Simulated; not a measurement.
# Br₂GaHS: reading failed and doubtful runs

Aim: try 3 inputs for Br₂GaHS as typed, read how each ends, and find what has to change.

Computed with an electronic-structure code, Gaussian basis. Level: the settings change from run to run.

**1. The relaxed structure**

The geometry comes from an earlier relaxation with PBE0-D4 in a triple-zeta def2 set; it is a stationary point.

SMILES `[SH][Ga]([Br])[Br]`, 5 atoms, charge 0, spin multiplicity 1.

Atoms are counted from 1 here; the program's logs count them from 0.

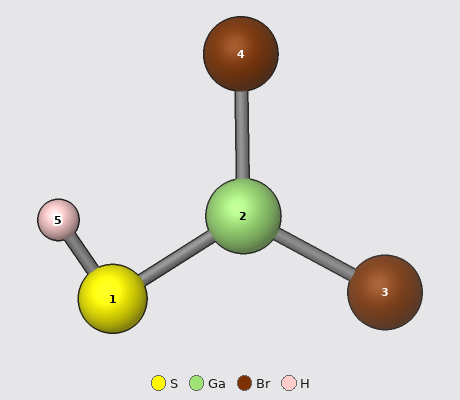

The structure; sulfur yellow, gallium green, bromine brown, hydrogen pink; atoms are numbered from 1 in the order of the file.

Geometry (Å):

```xyz
5

S     0.15212    1.65624    0.57366
Ga    0.25529   -0.44826    0.01847
Br    1.99106   -1.71587    0.74003
Br   -1.34964   -1.40422   -1.27610
H    -0.99882    1.83841   -0.09745
```

**2. Try 1**

Input file in.yaml:

```yaml
crystal:
  periodic: [false, false, false]
  atoms:
    - {symbol: S, position_ang: [0.152123, 1.656237, 0.573657]}
    - {symbol: Ga, position_ang: [0.255288, -0.448257, 0.018472]}
    - {symbol: Br, position_ang: [1.991059, -1.715872, 0.740028]}
    - {symbol: Br, position_ang: [-1.349645, -1.404223, -1.276103]}
    - {symbol: H, position_ang: [-0.998824, 1.838414, -0.097453]}
basis:
  gaussian: {orbitals: cc-pVDZ}
magnetization: {spin_polarized: true, initial_magnetization: 1}
hamiltonian: {xc: {name: B3LYP}, dispersion: d4, pseudopotentials: {relativity: none}}
accuracy: high
```

On the command line:

```bash
dft run in.yaml --threads 4 --pin off --events-out ev --progress --plain --max-ram 10444MiB
```

Output:

```text
Error: a molecule whose nuclei and cores have a total charge of 118 cannot have a net charge of 0 together with 1 unpaired electrons
```

It took 0.05 s on 4 threads of Intel Xeon Platinum 8559C, shared host.

What is wrong: Refused before any calculation. The number of unpaired electrons doesn't fit the electron count. Cure: make charge and initial_magnetization agree: an even electron count takes an even number of unpaired electrons.

**3. Try 2**

Input file in.yaml:

```yaml
crystal:
  periodic: [false, false, false]
  atoms:
    - {symbol: S, position_ang: [0.152123, 1.656237, 0.573657]}
    - {symbol: Ga, position_ang: [0.255288, -0.448257, 0.018472]}
    - {symbol: Br, position_ang: [1.991059, -1.715872, 0.740028]}
    - {symbol: Br, position_ang: [-1.349645, -1.404223, -1.276103]}
    - {symbol: H, position_ang: [-0.998824, 1.838414, -0.097453]}
basis:
  gaussian: {orbitals: def2-mTZVP}
hamiltonian: {xc: {name: HF}}
correlation: {active_space: {window: {electrons: 3, orbitals: 2}}}
scf: {lower_state_search: light}
output: {forces: true}
```

The command is unchanged.

Output:

```text
Functional definition: HF
  name "HF"
  cite "Fock, Z. Phys. 61, 126 (1930) doi:10.1007/BF01340294"
  parent pbe
  exchange = exact_x
  correlation = 0
1196 factors; integrals over basis functions are off by at most 7.0e-4 eV
mean field evaluation 1: about -203168.4424 eV, gradient 2.0e1 eV
mean field evaluation 2: about -203168.5481 eV, gradient 2.0e1 eV
mean field evaluation 4: about -203169.9911 eV, gradient 2.8e0 eV
mean field evaluation 8: about -203170.0192 eV, gradient 2.2e-4 eV
mean field -203170.01920111 eV, -7466.3604920555 hartree, gradient 2.4e-6 eV, S^2 0.000000; 0 other end points of the search recorded, 0 dependent functions left out
reference -203170.01920111 eV, -7466.3604920555 hartree; 59, 59 occupied and 74, 74 virtual orbitals, 1196 factors
Error: 3 electrons in 2 orbitals form no window around the highest filled level of the reference
```

Wall time 1 s (4 threads of Intel Xeon Platinum 8559C, shared host); peak memory 0.36 GiB.

What is wrong: It ended in an error. The active space doesn't fit the electrons. Cure: choose a window whose electrons and orbitals fit the reference.

**4. Try 3**

Input file in.yaml:

```yaml
crystal:
  periodic: [false, false, false]
  atoms:
    - {symbol: S, position_ang: [0.152123, 1.656237, 0.573657]}
    - {symbol: Ga, position_ang: [0.255288, -0.448257, 0.018472]}
    - {symbol: Br, position_ang: [1.991059, -1.715872, 0.740028]}
    - {symbol: Br, position_ang: [-1.349645, -1.404223, -1.276103]}
    - {symbol: H, position_ang: [-0.998824, 1.838414, -0.097453]}
basis:
  gaussian: {orbitals: def2-SVP}
magnetization: {spin_polarized: true, initial_magnetization: 4}
hamiltonian: {xc: {name: HF}}
correlation: {method: ccsd_t, diis_vectors: 2}
```

Launched as before.

Output:

```text
Functional definition: HF
  name "HF"
  cite "Fock, Z. Phys. 61, 126 (1930) doi:10.1007/BF01340294"
  parent pbe
  exchange = exact_x
  correlation = 0
1137 factors; integrals over basis functions are off by at most 7.7e-4 eV
mean field evaluation 1: about -203128.4971 eV, gradient 1.6e1 eV
mean field evaluation 2: about -203128.5171 eV, gradient 1.6e1 eV
mean field evaluation 4: about -203131.6565 eV, gradient 3.8e0 eV
mean field evaluation 8: about -203132.8779 eV, gradient 8.8e-1 eV
mean field evaluation 16: about -203132.9677 eV, gradient 6.8e-2 eV
mean field evaluation 32: about -203132.9677 eV, gradient 6.8e-4 eV
mean field evaluation 64: about -203132.9677 eV, gradient 2.7e-2 eV
mean field evaluation 96: about -203133.0882 eV, gradient 3.7e-2 eV
mean field evaluation 128: about -203133.0842 eV, gradient 4.8e-1 eV
mean field evaluation 160: about -203133.0411 eV, gradient 1.0e0 eV
mean field evaluation 192: about -203130.7902 eV, gradient 1.1e1 eV
mean field evaluation 224: about -203131.3207 eV, gradient 2.5e0 eV
mean field evaluation 256: about -203133.0784 eV, gradient 5.3e-1 eV
mean field evaluation 288: about -203132.9600 eV, gradient 1.8e-2 eV
mean field evaluation 320: about -203132.1106 eV, gradient 1.7e0 eV
mean field evaluation 352: about -203131.9030 eV, gradient 1.8e-2 eV
mean field evaluation 384: about -203132.8023 eV, gradient 9.3e-1 eV
mean field evaluation 416: about -203132.9677 eV, gradient 1.8e-3 eV
mean field evaluation 448: about -203125.9082 eV, gradient 1.6e1 eV
mean field evaluation 480: about -203130.9285 eV, gradient 9.8e-4 eV
mean field evaluation 512: about -203131.4686 eV, gradient 1.7e-1 eV
mean field evaluation 544: about -203131.0393 eV, gradient 8.3e-1 eV
mean field evaluation 576: about -203130.7925 eV, gradient 1.1e0 eV
mean field evaluation 608: about -203130.8821 eV, gradient 2.0e0 eV
mean field evaluation 640: about -203130.7263 eV, gradient 1.9e0 eV
mean field evaluation 672: about -203130.7902 eV, gradient 1.1e1 eV
mean field evaluation 704: about -203132.4081 eV, gradient 2.7e-2 eV
mean field evaluation 736: about -203132.9601 eV, gradient 7.5e-4 eV
mean field evaluation 768: about -203132.0260 eV, gradient 2.7e-2 eV
mean field evaluation 800: about -203130.6258 eV, gradient 1.6e-2 eV
mean field evaluation 832: about -203130.2828 eV, gradient 1.6e-2 eV
mean field evaluation 864: about -203130.3451 eV, gradient 1.7e-3 eV
mean field evaluation 896: about -203130.4585 eV, gradient 4.8e-3 eV
mean field evaluation 928: about -203130.5096 eV, gradient 1.9e-1 eV
mean field evaluation 960: about -203129.6659 eV, gradient 6.4e-2 eV
mean field evaluation 992: about -203130.3623 eV, gradient 4.2e-1 eV
mean field evaluation 1024: about -203132.9457 eV, gradient 1.1e-1 eV
mean field evaluation 1056: about -203131.8964 eV, gradient 3.5e-3 eV
mean field evaluation 1088: about -203130.9285 eV, gradient 9.8e-4 eV
mean field -203133.08964172 eV, -7465.0033557798 hartree, gradient 3.6e-6 eV, S^2 6.023054; 36 other end points of the search recorded, 0 dependent functions left out
determinant -203133.08964172 eV, -7465.0033557798 hartree, with singles and doubles -203153.98880599 eV, -7465.7713859006 hartree
Error: SIGTERM received: run cancelled behind 1104 evaluations of the mean field
```

Wall time 95 s (4 threads of Intel Xeon Platinum 8559C, shared host).

Diagnosis: The run hit its time limit. The spin is set far too high for this molecule. It asks for 4 unpaired electrons; the ground state has 0. Cure: set initial_magnetization back to that of the ground state.

**5. Summary**

```
try             level                ended                                                            cause    time
  1     B3LYP/cc-pVDZ              refused  the number of unpaired electrons doesn't fit the electron count  0.05 s
  2     HF/def2-mTZVP  stopped by an error                       the active space doesn't fit the electrons     1 s
  3  CCSD(T)/def2-SVP              timeout                   the spin is set far too high for this molecule    95 s
```

**Reading.** 1 refused, 1 stopped by an error, 1 timeout. A refusal costs next to no computing time.
